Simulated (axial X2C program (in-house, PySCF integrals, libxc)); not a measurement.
# MnH: bond curves with and without spin–orbit coupling

What are the state, bond length, wavenumber and bond energy of MnH, and what does spin–orbit coupling change?

The runs use an in-house X2C program for linear molecules on PySCF integrals; all-electron X2C, Mn dyall-cv3z, H dyall-v3z.

All values are calculated.

**What was measured.**

Huber and Herzberg, Constants of Diatomic Molecules, 1979 reports, for the gas: bond length Re 1.7311 Å; harmonic wavenumber ωe 1548 cm⁻¹.

The results are compared with them further down.

## Step 1: The job

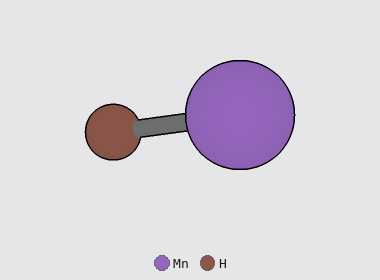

The two atoms at 1.510 Å (manganese purple, hydrogen brown).

task.json reads:

```json
{
 "zs": [
  25,
  1
 ],
 "q": 0,
 "bas": [
  "dyall-cv3z",
  "dyall-v3z"
 ],
 "levels": [
  "PBE0",
  "HF",
  "r2SCAN",
  "PBE",
  "B97-3"
 ],
 "cc": true,
 "r0": 1.51,
 "thr": -2.0,
 "nmax": 140
}
```

Keys: zs atomic numbers; q charge; bas basis sets; levels methods (HF also brings MP2); cc coupled cluster on or off; r0 starting distance in Å; thr threshold in hartree for freezing inner shells (an s shell follows its p shell); nmax most natural virtual spinors.

Started as:

```console
python so2c.py task.json out
```

Spin-free means the one-electron spin-free X2C Hamiltonian; two-component (2c) means X2C with spin–orbit coupling and atomic mean-field two-electron Coulomb and Gaunt terms. Basis: Mn dyall-cv3z contracted to [9s10p6d3f2g], H dyall-v3z contracted to [6s2p1d]; Gaussian nuclei, density fitting. Masses: Mn 54.938 u, H 1.008 u.

Notation: σ, π±, δ± give the projection m of an orbital's angular momentum (0, ±1, ±2), α and β its spin, Λ and M_S the sums; ω is the projection of a spinor's total angular momentum and Ω the sum. Logs are in hartree.

The results follow Hamiltonian by Hamiltonian and level by level.

## Step 2: Search for the lowest determinant

PBE0 moves the distance from 1.510 Å to 1.723 Å and compares determinants there.

Spin-free determinants:

```csv
ΔE (eV),state,open shells
0.00,"M_S = 3, Λ = 0","beyond closed shells: 2 × σα, π+α, π-α, δ+α, δ-α"
0.29,"M_S = 2, Λ = 0","beyond closed shells: π+α, π-α, δ+α, δ-α"
1.35,"M_S = 2, Λ = 1","beyond closed shells: σα, π+α, π+β, π-α, δ+α, δ-α"
1.63,"M_S = 2, Λ = 2","beyond closed shells: σα, π+α, π-α, δ+α, δ+β, δ-α"
2.18,"M_S = 3, Λ = 1","beyond closed shells: σα, 2 × π+α, π-α, δ+α, δ-α"
4.47,"M_S = 3, Λ = 1","beyond closed shells: 3 × σα, π+α, π+β, π-α, δ+α, δ-α"
4.80,"M_S = 3, Λ = 2","beyond closed shells: 3 × σα, π+α, π-α, δ+α, δ+β, δ-α"
```

Two-component determinants:

| ΔE (eV) | state | open shells |
| --- | --- | --- |
| 0.00 | Ω = 3 | excess of +ω over −ω: ω = 1/2, ω = 5/2 |
| 0.29 | Ω = 2 | excess of +ω over −ω: ω = -1/2, ω = 5/2 |
| 1.36 | Ω = 1 | excess of +ω over −ω: ω = -3/2, ω = 5/2 |
| 1.59 | Ω = 4 | excess of +ω over −ω: ω = 3/2, ω = 5/2 |
| 2.78 | Ω = 2 | excess of +ω over −ω: 2 × ω = 1/2, ω = -3/2, ω = 5/2 |
| 2.96 | Ω = 1 | excess of +ω over −ω: ω = -1/2, ω = 3/2 |
| 3.18 | Ω = 2 | excess of +ω over −ω: ω = 1/2, ω = 3/2 |

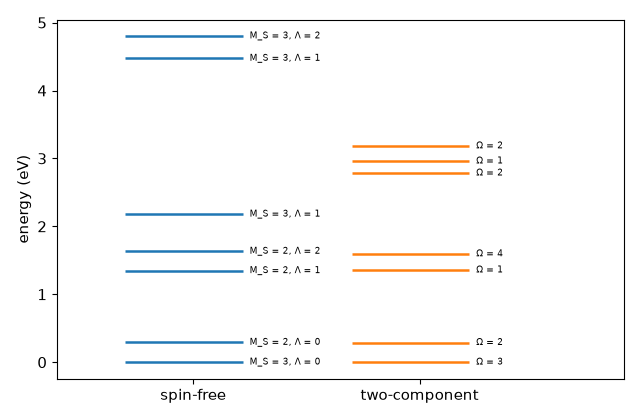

The determinants found, each set from its own lowest.

## Step 3: PBE0, spin-free

State followed: M_S = 3, Λ = 0 (beyond closed shells: 2 × σα, π+α, π-α, δ+α, δ-α). The scan is laid around 1.723 Å, a first estimate of the minimum, and this SCF restarts from the orbitals of the search.

Output at 1.723 Å:

```text
spin-free X2C-1e  PBE0
basis functions 125  fitting functions 693  grid points 5069
iter        total energy     max residual
   1      -1158.927315879     1.88e-05
   2      -1158.927315882     8.72e-06
   3      -1158.927315882     3.86e-06
converged
one-electron -1610.76476652  Coulomb 496.93442982  exact exchange -12.94684607  xc functional -39.82827025  nuclear repulsion 7.67813713
```

Along the bond, energies from the lowest point:

| R (Å) | E (eV) | μ (D) | HOMO (eV) | LUMO (eV) | iterations |
| --- | --- | --- | --- | --- | --- |
| 1.499 | 0.2930 | -0.35 | -4.57 | -2.08 | 9 |
| 1.568 | 0.1270 | -0.59 | -4.67 | -2.07 | 9 |
| 1.620 | 0.0521 | -0.78 | -4.74 | -2.07 | 9 |
| 1.671 | 0.0118 | -0.96 | -4.81 | -2.08 | 9 |
| 1.723 | 0.0000 | -1.15 | -4.87 | -2.10 | 3 |
| 1.783 | 0.0156 | -1.36 | -4.94 | -2.12 | 9 |
| 1.844 | 0.0564 | -1.57 | -5.01 | -2.15 | 9 |
| 1.921 | 0.1371 | -1.84 | -5.09 | -2.20 | 10 |
| 2.016 | 0.2664 | -2.17 | -5.18 | -2.26 | 10 |
| 2.154 | 0.4897 | -2.61 | -5.32 | -2.37 | 10 |
| 2.343 | 0.8174 | -3.09 | -5.52 | -2.50 | 11 |
| 2.584 | 1.1961 | -3.30 | -5.87 | -2.61 | 11 |

Dipoles are positive if H is the positive end.

Outer orbitals at the reference distance:

```tsv
symmetry	occupied	ε (eV)	atomic character
σα	yes	-10.92	86% Mn d, 11% H s
δ-α	yes	-10.80	100% Mn d
δ+α	yes	-10.80	100% Mn d
π+α	yes	-10.59	99% Mn d
π-α	yes	-10.59	99% Mn d
σα	yes	-8.15	49% Mn s, 38% H s, 10% Mn d
σβ	yes	-7.88	57% H s, 21% Mn s, 12% Mn d
σα	yes	-4.87	52% Mn p, 29% Mn s, 16% H s
σβ	no	-2.10	54% Mn s, 35% Mn d, 7% Mn p
π+α	no	-1.27	98% Mn p
π-α	no	-1.27	98% Mn p
δ+β	no	-1.21	100% Mn d
```

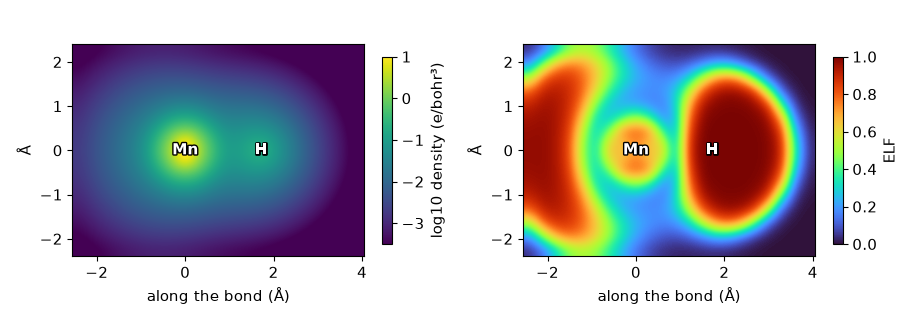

PBE0 fields in a plane through the axis, from a grid of 0.3 Å; Mn lies at z = 0 and H at z = 1.723 Å; the ELF is damped to zero where the density is low.

Re = 1.721 Å, ωe = 1556 cm⁻¹, ωexe = 25.8 cm⁻¹, Be = 5.748 cm⁻¹, De = 1.84 eV, μ = -1.14 D.

## Step 4: HF, spin-free

Output at 1.723 Å:

```text
spin-free X2C-1e  HF
basis functions 125  fitting functions 693  grid points 5069
iter        total energy     max residual
   1      -1157.939583838     1.12e-01
   2      -1157.958415364     1.85e-02
   3      -1157.960761796     8.49e-03
   4      -1157.961367897     1.87e-03
   5      -1157.961417717     7.68e-04
   6      -1157.961430957     4.38e-04
   7      -1157.961434363     2.11e-04
   8      -1157.961435185     1.11e-04
   9      -1157.961435526     3.84e-05
  10      -1157.961435572     1.41e-05
  11      -1157.961435578     4.33e-06
  12      -1157.961435578     5.16e-07
converged
one-electron -1610.78477302  Coulomb 497.03401704  exact exchange -51.88881673  xc functional 0.00000000  nuclear repulsion 7.67813713
```

No constants are quoted: the dipole of the solution doesn't run smoothly along the scan, a sign that its character may change, so the fit is set aside.

## Step 5: r2SCAN, spin-free

Output at 1.723 Å:

```text
spin-free X2C-1e  r2SCAN
basis functions 125  fitting functions 693  grid points 5069
iter        total energy     max residual
   1      -1159.116132161     3.23e-02
   2      -1159.118080804     2.06e-03
   3      -1159.118089896     4.19e-03
   4      -1159.118137535     1.05e-03
   5      -1159.118143194     1.43e-04
   6      -1159.118143433     3.50e-05
   7      -1159.118143462     1.20e-05
   8      -1159.118143463     7.40e-06
converged
one-electron -1610.80043854  Coulomb 496.97688104  exact exchange 0.00000000  xc functional -52.97272309  nuclear repulsion 7.67813713
```

Re = 1.709 Å, ωe = 1570 cm⁻¹, ωexe = 26.2 cm⁻¹, Be = 5.833 cm⁻¹, De = 2.12 eV, μ = -1.15 D.

## Step 6: PBE, spin-free

Output at 1.723 Å:

```text
spin-free X2C-1e  PBE
basis functions 125  fitting functions 693  grid points 5069
iter        total energy     max residual
   1      -1158.901468725     3.77e-02
   2      -1158.904847342     5.42e-03
   3      -1158.904579368     1.31e-02
   4      -1158.905087847     1.25e-03
   5      -1158.905105449     8.31e-04
   6      -1158.905110065     1.50e-04
   7      -1158.905110229     3.44e-05
   8      -1158.905110239     1.03e-05
   9      -1158.905110239     1.52e-06
converged
one-electron -1610.66895163  Coulomb 496.80956116  exact exchange 0.00000000  xc functional -52.72385689  nuclear repulsion 7.67813713
```

Re = 1.710 Å, ωe = 1534 cm⁻¹, ωexe = 27.9 cm⁻¹, Be = 5.828 cm⁻¹, De = 1.90 eV, μ = -0.89 D.

## Step 7: B97-3, spin-free

Output at 1.723 Å:

```text
spin-free X2C-1e  B97-3
basis functions 125  fitting functions 693  grid points 5069
iter        total energy     max residual
   1      -1158.998353353     1.26e-02
   2      -1158.997226765     1.89e-02
   3      -1159.001283932     5.84e-03
   4      -1159.001645310     1.79e-03
   5      -1159.001697616     6.10e-04
   6      -1159.001704149     3.21e-04
   7      -1159.001705853     1.97e-04
   8      -1159.001706465     4.34e-05
   9      -1159.001706504     1.81e-05
  10      -1159.001706508     5.55e-06
  11      -1159.001706509     9.31e-07
converged
one-electron -1610.80300588  Coulomb 496.97448469  exact exchange -13.94586398  xc functional -38.90545847  nuclear repulsion 7.67813713
```

Re = 1.755 Å, ωe = 1469 cm⁻¹, ωexe = 28.5 cm⁻¹, Be = 5.531 cm⁻¹, De = 1.52 eV, μ = -1.01 D.

## Step 8: MP2 and beyond, spin-free

Correlated methods: 8 electrons correlated (frozen shells, counted by type: Mn 3 s, 2 p; H none), 194 virtual spinors in MP2, 82 natural virtuals in coupled cluster.

Output of the correlated part at 1.723 Å:

```text
correlated 8  virtual 194  natural virtual 82  E(MP2) -0.129968963  MP2 remainder -0.003013447
iter   CCSD correlation   residual
   1     -0.136953985   7.58e-02
   2     -0.141349165   3.15e-02
   3     -0.141735983   1.06e-02
   4     -0.141913183   4.92e-03
   5     -0.141936223   1.23e-03
   6     -0.141933214   3.18e-04
   7     -0.141934352   8.47e-05
   8     -0.141934132   3.11e-05
   9     -0.141934118   1.13e-05
(T) -0.002874414  T1 0.0257  D1 0.0542  max T2 0.052
```

T1 in the output is the amplitude norm over the root of the electron number; divide by √2 for the Lee–Taylor value.

MP2: No constants are quoted: the dipole of the HF reference doesn't run smoothly along the scan, a sign that its character may change, so the fit is set aside.

CCSD: No constants are quoted: the dipole of the HF reference doesn't run smoothly along the scan, a sign that its character may change, so the fit is set aside.

CCSD(T): No constants are quoted: the dipole of the HF reference doesn't run smoothly along the scan, a sign that its character may change, so the fit is set aside.

## Step 9: A higher determinant, spin-free

State: M_S = 2, Λ = 0 (beyond closed shells: π+α, π-α, δ+α, δ-α).

Output at the reference distance:

```text
spin-free X2C-1e  PBE0
basis functions 125  fitting functions 693  grid points 5069
iter        total energy     max residual
   1      -1158.916634208     1.81e-05
   2      -1158.916634209     2.75e-05
   3      -1158.916634213     4.74e-06
   4      -1158.916634214     3.71e-06
converged
one-electron -1611.27374517  Coulomb 497.41040996  exact exchange -12.92872165  xc functional -39.80271448  nuclear repulsion 7.67813713
```

| R (Å) | E above the lowest PBE0 point (eV) |
| --- | --- |
| 1.499 | 0.342 |
| 1.568 | 0.269 |
| 1.620 | 0.252 |
| 1.671 | 0.261 |
| 1.723 | 0.291 |
| 1.783 | 0.346 |
| 1.844 | 0.419 |
| 1.921 | 0.531 |
| 2.016 | 0.684 |

Re = 1.626 Å, ωe = 1609 cm⁻¹, ωexe = 29.6 cm⁻¹, Be = 6.443 cm⁻¹, μ = -1.17 D. ⟨S²⟩ = 6.62 against 6.00 for a pure state, so this determinant mixes spins. Te = 0.25 eV. As a difference of two determinants it need not be a gap between pure terms.

State: M_S = 2, Λ = 1 (beyond closed shells: σα, π+α, π+β, π-α, δ+α, δ-α).

Output at the reference distance:

```text
spin-free X2C-1e  PBE0
basis functions 125  fitting functions 693  grid points 5069
iter        total energy     max residual
   1      -1158.877824175     1.92e-05
   2      -1158.877824177     3.50e-05
   3      -1158.877824181     7.43e-06
   4      -1158.877824183     5.10e-06
converged
one-electron -1614.01990430  Coulomb 500.24559985  exact exchange -12.92576627  xc functional -39.85589059  nuclear repulsion 7.67813713
```

| R (Å) | E above the lowest PBE0 point (eV) |
| --- | --- |
| 1.499 | 1.326 |
| 1.568 | 1.274 |
| 1.620 | 1.274 |
| 1.671 | 1.300 |
| 1.723 | 1.347 |
| 1.783 | 1.422 |
| 1.844 | 1.514 |
| 1.921 | 1.649 |
| 2.016 | 1.830 |

Re = 1.594 Å, ωe = 1731 cm⁻¹, ωexe = 30.9 cm⁻¹, Be = 6.708 cm⁻¹, μ = -2.98 D. Te = 1.27 eV. As a difference of two determinants it need not be a gap between pure terms.

## Step 10: The spin-free curves together

Energy (eV) of the followed determinant, spin-free, from each level's lowest point:

| R (Å) | PBE0 | HF (dipole not smooth) | MP2 (HF's dipole not smooth) | CCSD (HF's dipole not smooth) | CCSD(T) (HF's dipole not smooth) | r2SCAN | PBE | B97-3 |
| --- | --- | --- | --- | --- | --- | --- | --- | --- |
| 1.499 | 0.293 | 0.485 | 0.337 | n/a | n/a | 0.261 | 0.253 | 0.362 |
| 1.568 | 0.127 | 0.251 | 0.151 | 0.163 | 0.159 | 0.107 | 0.104 | 0.174 |
| 1.620 | 0.052 | 0.133 | 0.065 | 0.074 | 0.072 | 0.039 | 0.038 | 0.083 |
| 1.671 | 0.012 | 0.056 | 0.017 | 0.021 | 0.020 | 0.006 | 0.006 | 0.028 |
| 1.723 | 0.000 | 0.014 | 0.000 | 0.000 | 0.000 | 0.000 | 0.000 | 0.001 |
| 1.783 | 0.016 | 0.000 | 0.012 | 0.007 | 0.007 | 0.022 | 0.020 | 0.000 |
| 1.844 | 0.056 | 0.017 | 0.053 | 0.041 | 0.042 | 0.068 | 0.064 | 0.024 |
| 1.921 | 0.137 | 0.076 | 0.136 | 0.115 | 0.117 | 0.154 | 0.145 | 0.084 |
| 2.016 | 0.266 | 0.188 | 0.273 | n/a | n/a | 0.289 | 0.272 | 0.189 |
| 2.154 | 0.490 | 0.404 | 0.515 | n/a | n/a | 0.518 | 0.486 | 0.375 |
| 2.343 | 0.817 | 0.740 | 0.882 | n/a | n/a | 0.852 | 0.795 | 0.652 |
| 2.584 | 1.196 | 1.101 | 1.329 | n/a | n/a | 1.234 | 1.156 | 0.970 |

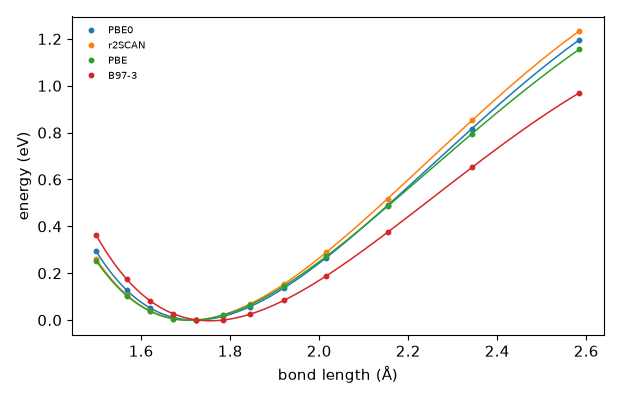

Curves of the followed state, spin-free, each from its own lowest point. Left out: HF, MP2, CCSD, CCSD(T).

(Part 1 of 2 ends here.)

Timing: 19 timed runs behind this (inputs of 2 atoms) needed 0.79 to 18 s of wall time each (median 1.8 s), on 2 threads of Intel Xeon 6975P-C (Granite Rapids). The hosts were shared, so the times are rough.
